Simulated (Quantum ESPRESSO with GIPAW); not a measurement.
# Why O(1) and O(2) differ in the NMR of BaTiO₃

BaTiO₃ (space group P4mm, No. 99). The magnetic shielding tensors come from a GIPAW calculation (PBEsol, Quantum ESPRESSO), after the atoms had been relaxed in the given cell. The method adds up four parts: the currents of the core electrons, of the valence electrons as smooth waves, and two corrections for what these waves miss close to the nucleus, one diamagnetic and one paramagnetic.

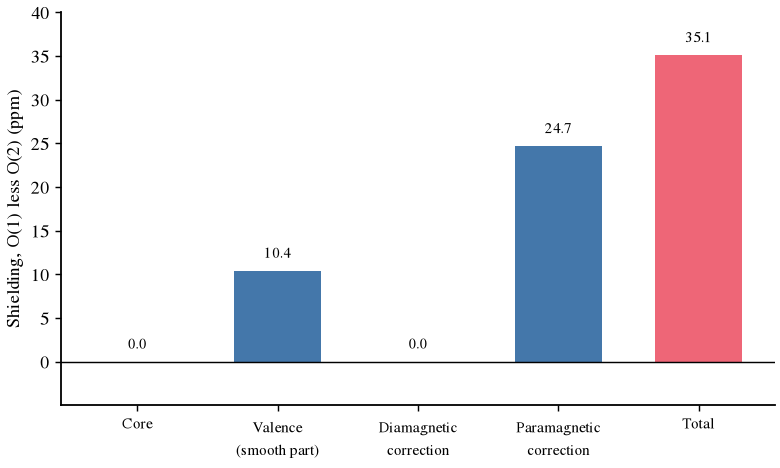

| site | neighbours | core | valence | diamagnetic corr. | paramagnetic corr. | shielding (ppm) |
| --- | --- | --- | --- | --- | --- | --- |
| O(2) | two Ti and four Ba at 1.85 to 2.83 Å | 270.5 | −115.5 | 17.3 | −545.8 | −373.5 |
| O(1) | two Ti and four Ba at 2.00 to 2.88 Å | 270.5 | −105.1 | 17.3 | −521.1 | −338.4 |

O(1) is shielded by 35.1 ppm more than O(2). Most of this, 24.7 ppm, comes from the paramagnetic correction. The core part is that of the free atom and so the same on both. Paramagnetic currents need empty states that the field can mix in, so they answer to bonding far more than diamagnetic ones do.

Wall times in the study that this comes from, which may hold more runs than are used here (PBEsol, BaTiO3, 5 atoms, k-mesh 7×7×7, cutoff 60 Ry), all on 4 MPI ranks of Arm Neoverse V2, shared host:

| program | run | wall time |
| --- | --- | --- |
| Quantum ESPRESSO's pw.x | SCF | 1.7 min |
| Quantum ESPRESSO's gipaw.x | NMR shieldings | 7.4 min |

Each time is that of one step. Some steps read the files of earlier runs, which need not all be listed here.

[This study's Quantum ESPRESSO runs used a patched development version (8.0dev).]
